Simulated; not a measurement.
**CsPbCl3 (Pm-3m): Grüneisen parameters**

Aim: how the phonons of CsPbCl3 (Pm-3m) shift with volume, and the thermal expansion that follows.

Program: an electronic-structure code. Level of theory: DFT PBEsol, scalar-relativistic, plane waves, PAW; PAW set soft_1. Results are calculated unless marked as measured.

## (1) The starting structure

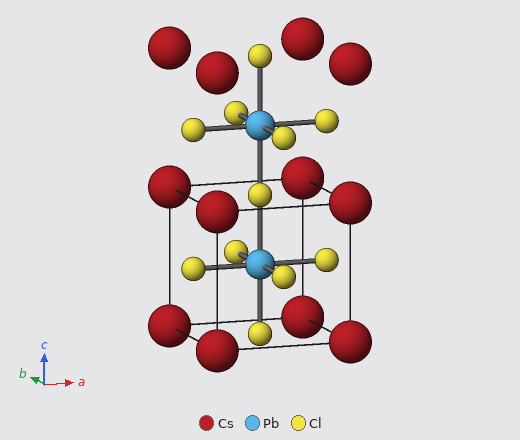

Start, viewed slightly off an axis; caesium red, lead blue, chlorine yellow. 1×1×2 cells are drawn. Some periodic images of atoms are drawn too.

## (2) The dispersion

The cell comes from relaxations at this level that are not shown. Stability and thermal properties need the whole zone. Linear response on a 2×2×2 q mesh gives force constants as far as a supercell of that size would, and the tensors from the zone-centre run are typed in so that the long-range dipole term is interpolated apart.

input.yaml reads:

```yaml
crystal:
  lattice:
    - [5.6186639858, 0.0, 0.0]
    - [0.0, 5.6186639858, 0.0]
    - [0.0, 0.0, 5.6186639858]
  atoms:
    - { symbol: Cs, position: [0.0, 0.0, 0.0] }
    - { symbol: Pb, position: [0.5, 0.5, 0.5] }
    - { symbol: Cl, position: [0.5, 0.5, 0.0] }
    - { symbol: Cl, position: [0.0, 0.5, 0.5] }
    - { symbol: Cl, position: [0.5, 0.0, 0.5] }
kpoints:
  mp_grid: { grid: [8, 8, 8] }
hamiltonian:
  xc: pbesol
  pseudopotentials: { kind: paw, paw: { folder: soft_1 }, xc_functional: pbe }
scf:
  occupations: { method: fixed }
output:
  eigenvalues: true
phonons:
  method: dfpt
  qmesh: [2, 2, 2]
  temperatures: { t_max: 1000, t_step: 50 }
  qpath:
    path:
      - [[0.0, 0.0, 0.0], [0.0, 0.5, 0.0], [0.5, 0.5, 0.0], [0.0, 0.0, 0.0], [0.5, 0.5, 0.5], [0.0, 0.5, 0.0]]
      - [[0.5, 0.5, 0.5], [0.5, 0.5, 0.0]]
    npoints: 10
  non_analytic_term:
    high_frequency_dielectric_tensor: [[4.0422, 0.0, 0.0], [0.0, 4.0422, 0.0], [0.0, 0.0, 4.0422]]
    born_effective_charges:
      - { species: Cs, tensor: [[1.3223, 0.0, 0.0], [0.0, 1.3223, 0.0], [0.0, 0.0, 1.3223]] }
      - { species: Pb, tensor: [[3.9503, 0.0, 0.0], [0.0, 3.9503, 0.0], [0.0, 0.0, 3.9503]] }
      - { species: Cl, tensor: [[-0.724, 0.0, 0.0], [0.0, -0.724, 0.0], [0.0, 0.0, -3.8247]] }
      - { species: Cl, tensor: [[-3.8247, 0.0, 0.0], [0.0, -0.724, 0.0], [0.0, 0.0, -0.724]] }
      - { species: Cl, tensor: [[-0.724, 0.0, 0.0], [0.0, -3.8247, 0.0], [0.0, 0.0, -0.724]] }
    source: "zone-centre run at this cell"
```

The run is started by

```sh
$ dft run input.yaml --threads 4 --pin off --max-ram 10240MiB --backend cpu --events-out ev --progress --plain --runs-dir out
```

Numbers of over 12 decimals in the logs are rounded to 6 here.

Log:

```text
Engine: dft, aarch64-unknown-linux-gnu
Pseudopotentials: kind: paw
Pseudopotential: Cs, paw, valence charge 9, recommended cutoff 420 eV (normal), soft_1/Cs.paw
Pseudopotential: Pb, paw, valence charge 14, recommended cutoff 420 eV (normal), soft_1/Pb.paw
Pseudopotential: Cl, paw, valence charge 7, recommended cutoff 420 eV (normal), soft_1/Cl.paw
Functional definition: PBEsol
  exchange = pbesol_x
  correlation = pbesol_c
Crystal: 5 atoms, lattice volume = 177.378 Å³
Basis set: ecut = 420 eV, 3431 PW (Γ), exchange–correlation on 80×80×80 points (8 copies of the dense FFT grid, shifted against one another)
Bands: 27, of which v1, the nominal top of the filled ones, is band 22 counted from 1 (21 counted from 0)
Symmetry: 48 space group operations
k-points: 35 of 512
Non-local potential: Cs, projectors of the file, l = 0: 3, l = 1: 2, l = 2: 2, l = 3: 2
Non-local potential: Pb, projectors of the file, l = 0: 2, l = 1: 2, l = 2: 2, l = 3: 1
Non-local potential: Cl, projectors of the file, l = 0: 2, l = 1: 2, l = 2: 1
PAW form: soft (Blöchl's): semilocal exchange-correlation on the pseudo side does not see the compensation charge
PAW frozen core: Cs, regenerated for the run's functional, and the local potential with it (the file was generated under x = pbe(κ = 0.804, μ = 0.219515), c = pbe(β = 0.066725))
PAW frozen core: Pb, regenerated for the run's functional, and the local potential with it (the file was generated under x = pbe(κ = 0.804, μ = 0.219515), c = pbe(β = 0.066725))
PAW frozen core: Cl, regenerated for the run's functional, and the local potential with it (the file was generated under x = pbe(κ = 0.804, μ = 0.219515), c = pbe(β = 0.066725))
PAW one-centre angular grid: Cs, 194 points (default); XC on 64 Gauss nodes
PAW one-centre angular grid: Pb, 590 points (default); XC on 64 Gauss nodes
PAW one-centre angular grid: Cl, 110 points (default); XC on 64 Gauss nodes
Initial density: superposition of atomic densities (chi_scale 0.1, normalization cell, long waves kept (reshape's long-wave potential 0.01 eV rms))
Initial wavefunctions: pseudopotential atomic-orbital guess
Functional: x = pbesol(κ = 0.804, μ = 0.123457), c = pbesol(β = 0.046)
SCF iter   1: F=—  HF=-20534.057203 eV  |F-HF|=—  |Δ(HF+E_count)|=         —  Δρ=2.39e-2  dr2=2.20e0  ethr=3.10e-3  ⟨swp⟩=5.0  Hψ=3979  notcnv=0  defer=61
preconditioner: auto → Resta (q_TF=auto, 2.163 Å⁻¹)  ε∞=3.0  [insulator: Δε(μ)=1.496 eV  Ē_g=12.630 eV  n_scr=26 (ndim 8)  ℏωp=18.1 eV  f_vac=0.014  ε∞_Penn≈3.0]
SCF iter   2: F=—  HF=-20533.316899 eV  |F-HF|=—  |Δ(HF+E_count)|=   7.40e-1  Δρ=1.08e-2  dr2=6.67e-1  ethr=3.10e-3  ⟨swp⟩=3.6  Hψ=2168  notcnv=0  defer=73
SCF iter   3: F=—  HF=-20532.999054 eV  |F-HF|=—  |Δ(HF+E_count)|=   3.18e-1  Δρ=3.19e-3  dr2=5.25e-2  ethr=1.52e-3  ⟨swp⟩=3.7  Hψ=2169  notcnv=0  defer=94
SCF iter   4: F=—  HF=-20532.980824 eV  |F-HF|=—  |Δ(HF+E_count)|=   1.82e-2  Δρ=1.16e-3  dr2=3.28e-3  ethr=1.19e-4  ⟨swp⟩=3.1  Hψ=1789  notcnv=0  defer=97
SCF iter   5: F=—  HF=-20532.982001 eV  |F-HF|=—  |Δ(HF+E_count)|=   1.18e-3  Δρ=1.95e-4  dr2=7.19e-5  ethr=7.47e-6  ⟨swp⟩=2.9  Hψ=1549  notcnv=0  defer=102
SCF iter   6: F=—  HF=-20532.982109 eV  |F-HF|=—  |Δ(HF+E_count)|=   1.08e-4  Δρ=2.57e-5  dr2=1.24e-6  ethr=1.63e-7  ⟨swp⟩=2.0  Hψ=1701  notcnv=0  defer=102
SCF iter   7: F=—  HF=-20532.982114 eV  |F-HF|=—  |Δ(HF+E_count)|=   4.79e-6  Δρ=7.02e-6  dr2=6.36e-8  ethr=2.81e-9  ⟨swp⟩=2.0  Hψ=1676  notcnv=0  defer=94
SCF iter   8: F=—  HF=-20532.982114 eV  |F-HF|=—  |Δ(HF+E_count)|=   3.22e-8  Δρ=1.34e-6  dr2=2.83e-9  ethr=1.44e-10  ⟨swp⟩=2.0  Hψ=1645  notcnv=0  defer=94
SCF iter   9: F=—  HF=-20532.982114 eV  |F-HF|=—  |Δ(HF+E_count)|=   2.23e-9  Δρ=2.31e-7  dr2=9.78e-11  ethr=6.44e-12  ⟨swp⟩=2.0  Hψ=1645  notcnv=0  defer=94
SCF iter  10: F=-20532.982114 eV  HF=-20532.982114 eV  |F-HF|=2.18e-11  |Δ(HF+E_count)|=  2.15e-10  Δρ=4.11e-8  dr2=5.09e-12  ethr=1.00e-12  ⟨swp⟩=16.3  Hψ=7225  notcnv=0
SCF 1 converged in 10 iterations: F = -20532.982114 eV  dr2 = 5.09e-12
  greatest PAW one-centre occupation: 0.982 electrons in one spin orbital (limit 2), on the Pb atom at site 1 (counted from 0), in its partial waves of l = 2
NSCF: frozen V_eff on 35 k-points
NSCF: frozen V_eff on 125 k-points
DFPT response loops at q = (0, 0, 0) (fractional): preconditioner auto → Resta (q_TF=auto, 2.163 Å⁻¹)  ε∞=5.7 (no band partly filled); β = 1.00, the filter's whole step (`scf.mixing.beta` (0.50) is not read by the response loops at its default; to damp them type it under 1.00, their step now; it binds the ground state too); Broyden in place of MSR1
NSCF: frozen V_eff on 250 k-points
DFPT response loops at q = (0, 0, -0.5) (fractional): mixed as the last ones told, above
NSCF: frozen V_eff on 250 k-points
DFPT response loops at q = (0, -0.5, -0.5) (fractional): mixed as the last ones told, above
NSCF: frozen V_eff on 250 k-points
DFPT response loops at q = (-0.5, -0.5, -0.5) (fractional): mixed as the last ones told, above
SCF converged after 10 iterations
Free energy (F): -20532.982114 eV
Harris-Foulkes:  -20532.982114 eV  (|F-HF|=2.18e-11)
Internal energy: -20532.982114 eV  (E = F + TS)
E sigma→0 (E₀):  -20532.982114 eV
Fermi energy:    3.940031 eV
--- Per-component energies (eV) ---
  E_band       = -238.666030
  E_kinetic    = 892.666674
  E_local      = -2617.065289  (includes V_loc(G=0)·N_el)
  E_nonlocal   = 426.043212
  E_hartree    = 983.312846
  E_xc         = -702.547704
  E_vxc        = -624.674680  (∫ρ·V_xc dr)
  E_paw        = -17141.422897  (= ΣΔE_a)
  E_vpaw       = -282.261933  (= ΣTr[D̂ρ^β])
  E_aug_tail   = 0.000328  (compensation charges beyond the density's cutoff)
  E_ewald      = -2374.410915
  E_core_change = 0.441631  (= ΣΔE_core)
  E_smearing   = -0.000000  (= −TS)
  E_closure    = -0.000000  (closes the sum)
  Σ components = -20532.982114   (vs F -20532.982114, Δ=0.00e0)
--- Band table (eV; the first three rows and the last of 35) ---
  k-point 0: bands = [... 18 lower, 1.3639, 1.4693, 1.4693, 1.4693, 7.1920, 8.2004, 8.2004, 9.0863, ... 1 higher]
  k-point 1: bands = [... 18 lower, 1.3491, 1.4532, 1.4532, 1.4672, 7.3422, 8.3044, 8.3127, 9.1335, ... 1 higher]
  k-point 2: bands = [... 18 lower, 1.3131, 1.4144, 1.4144, 1.5540, 7.6987, 8.5055, 8.6085, 8.7305, ... 1 higher]
  k-point 34: bands = [... 18 lower, 1.7941, 1.7941, 1.7941, 3.9400, 5.7837, 5.7837, 5.7837, 8.9584, ... 1 higher]
--- Phonons (Γ-DFPT): 4 representative perturbations + reference (Σ response iterations 14) ---
  ASR residual: 1.105e-4 → 0.000e0 eV/Å²; symmetrization residual: 3.434e-5 eV/Å²
  ASR residual per site (eV/Å²): 1.32e-5 2.26e-5 1.11e-4 1.11e-4 1.11e-4
  Γ frequencies (cm⁻¹): -21.58 -21.58 -21.58 0.00 0.00 0.00 20.40 20.40 20.40 51.83 51.83 51.83 136.03 136.03 136.03
--- Phonons (arbitrary-q DFPT): 4 irreducible q on the 2×2×2 mesh ---
  q = [0.0000, 0.0000, 0.0000] (star 1, of the zone-centre solve; hermiticity 2.80e-5, symmetrization 8.85e-12): -21.58 -21.58 -21.58 -0.00 -0.00 0.00 20.40 20.40 20.40 51.83 51.83 51.83 136.03 136.03 136.03
  q = [0.0000, 0.0000, -0.5000] (star 3, 9 solved perturbations in 975 linear systems a pass and spin channel, the states on 125 of 512 k-point pairs; hermiticity 5.40e-6, symmetrization 3.35e-12): -13.36 -13.36 10.54 10.54 35.26 38.59 42.97 42.97 43.88 43.88 52.08 110.89 136.23 136.23 247.99
  q = [0.0000, -0.5000, -0.5000] (star 3, 9 solved perturbations in 975 linear systems a pass and spin channel, the states on 125 of 512 k-point pairs; hermiticity 6.12e-6, symmetrization 4.21e-13): -47.48 -20.61 -20.61 7.79 34.70 41.37 41.37 45.26 45.26 87.55 102.60 102.60 136.32 220.69 256.76
  q = [-0.5000, -0.5000, -0.5000] (star 1, 4 solved perturbations in 350 linear systems a pass and spin channel, the states on 125 of 512 k-point pairs; hermiticity 7.18e-7, symmetrization 9.74e-12): -47.93 -47.93 -47.93 -11.77 -11.77 -11.77 80.88 80.88 80.88 98.46 98.46 98.46 220.41 220.41 262.75
  sum rule: each row above includes the acoustic sum rule's correction from the zone centre's row sums; it moved no ω² by more than (0.92 cm⁻¹)²
  mesh force constants: q→R imaginary residual 6.58e-18; ASR residual 1.105e-4 → 0.000e0 eV/Å²; symmetrization residual 6.217e-15 eV/Å²
  interpolated dispersion: 63 rows × 15 modes
  density of states and harmonic sums: on the 12×12×12 q-mesh, interpolated from the force constants of a 2×2×2 supercell (with the dipole–dipole term of supplied tensors)
  largest difference from the sums on the solved wave vectors: F 4.76e-2 eV, S 5.10e-5 and C_V 1.74e-5 eV/K
  zero-point energy: 0.064367 eV/cell   skipped modes (ω ≤ 0): 291, of them read as no rigid motion or as one in doubt: 288 (3.414e0 modes/cell left out, lowest -47.93 cm⁻¹)   left out of the sums: 2.28e-1 of the cell's modes: C_V's classical limit lies that fraction below 3 k_B per atom; for a crystal, a wire or a layer, F and S can be off by more, and a phonons.interpolated_qmesh denser along its periods is the remedy for the sampling
```

Run time: 6.3 min. Hardware: 4 threads of Arm Neoverse V1, shared host; peak memory 1.8 GiB.

The column dr2 measures how far the density is from self-consistency, as an energy; F and HF (Harris–Foulkes) agree once it is small.

Numbers from this step:

```
gap on the k-mesh                                       : 1.844 eV
volume per atom                                         : 35.48 Å³
sum-rule residual before enforcement                    : 1.11e-4 eV/Å²
lowest frequency on the path                            : -47.93 cm⁻¹
point group                                             : m-3m
highest frequency on the path or at a solved wavevector : 262.8 cm⁻¹
highest optical mode at the zone centre (no LO-TO term) : 136.0 cm⁻¹
lowest optical zone-centre mode                         : -21.58 cm⁻¹
lowest mode on the q mesh (acoustic modes at Γ apart)   : -47.93 cm⁻¹
```

Frequencies (cm⁻¹) solved at each irreducible wavevector; negative means imaginary. Frequencies by wavevector, by row:

| q in reciprocal lattice units | star | mode 1 | mode 2 | mode 3 | mode 4 | mode 13 | mode 14 | mode 15 |
| --- | --- | --- | --- | --- | --- | --- | --- | --- |
| 0 0 0 | 1 | -21.6 | -21.6 | -21.6 | 0 | 136 | 136 | 136 |
| 0 0 -0.5 | 3 | -13.4 | -13.4 | 10.5 | 10.5 | 136.2 | 136.2 | 248 |
| 0 -0.5 -0.5 | 3 | -47.5 | -20.6 | -20.6 | 7.8 | 136.3 | 220.7 | 256.8 |
| -0.5 -0.5 -0.5 | 1 | -47.9 | -47.9 | -47.9 | -11.8 | 220.4 | 220.4 | 262.8 |

Symmetry leaves 4 wavevectors to solve. The lowest mode among them, the acoustic zeros apart, lies at q = (-0.5, -0.5, -0.5) and is imaginary, 47.9i cm⁻¹, so the energy falls along it.

## (3) Relaxing at another volume, volume ratio 0.97

The volume is scaled by 0.97 and held; symmetry leaves nothing to relax, so this is a single point. The modes can then be followed against volume.

input.yaml, the sections that differ from step 2:

```yaml
crystal:
  lattice:
    - [5.5619059236, 0.0, 0.0]
    - [0.0, 5.5619059236, 0.0]
    - [0.0, 0.0, 5.5619059236]
  atoms:
    - { symbol: Cs, position: [0.0, 0.0, 0.0] }
    - { symbol: Pb, position: [0.5, 0.5, 0.5] }
    - { symbol: Cl, position: [0.5, 0.5, 0.0] }
    - { symbol: Cl, position: [0.0, 0.5, 0.5] }
    - { symbol: Cl, position: [0.5, 0.0, 0.5] }
output:
  forces: true
  stress: true
  eigenvalues: true
# kpoints, hamiltonian, scf: as in step 2
# phonons: removed
```

Log:

```text
[...]
Crystal: 5 atoms, lattice volume = 172.056 Å³
Basis set: ecut = 420 eV, 3407 PW (Γ), exchange–correlation on 80×80×80 points (8 copies of the dense FFT grid, shifted against one another)
Bands: 27, of which v1, the nominal top of the filled ones, is band 22 counted from 1 (21 counted from 0)
Symmetry: 48 space group operations
[...]
k-points: 35 of 512
[...]
k-point 0: bands = [... 18 lower, 1.5810, 1.7022, 1.7022, 1.7022, 7.4909, 8.4328, 8.4328, 9.3364, ... 1 higher]
  k-point 1: bands = [... 18 lower, 1.5655, 1.6847, 1.6847, 1.7026, 7.6485, 8.5436, 8.5504, 9.3918, ... 1 higher]
  k-point 2: bands = [... 18 lower, 1.5287, 1.6419, 1.6419, 1.8137, 8.0335, 8.8352, 8.8606, 9.1000, ... 1 higher]
  k-point 34: bands = [... 18 lower, 2.0370, 2.0370, 2.0370, 4.4088, 6.1119, 6.1119, 6.1119, 9.2558, ... 1 higher]
[key lines of the parts left out:]
SCF converged after 7 iterations
Free energy (F): -20532.969228 eV
Fermi energy:    4.408793 eV
P = ⅓ Tr σ = 0.8080 GPa (8.080 kbar)
```

It took 3.2 s on 4 threads; peak memory 0.53 GiB; 12 s of CPU time.

Numbers from this step:

- pressure: 0.8080 GPa
- gap on the k-mesh: 1.703 eV
- volume per atom: 34.41 Å³
- direct gap on mesh: 1.703 eV

At this level the gap is 1.70 eV on the k-mesh of the self-consistent run, which can miss the band edges.

(Continued in part 2 of 2.)

[Logs are printed without paths, hosts, clocks, repeated set-up lines and the standing remarks that a program may print on its own settings, such as how far it seeks lower states.]

[Hosts, paths, dates, database ids (printed as entryN), source tags and the programs' standing remarks are cut or masked in the printed files.]
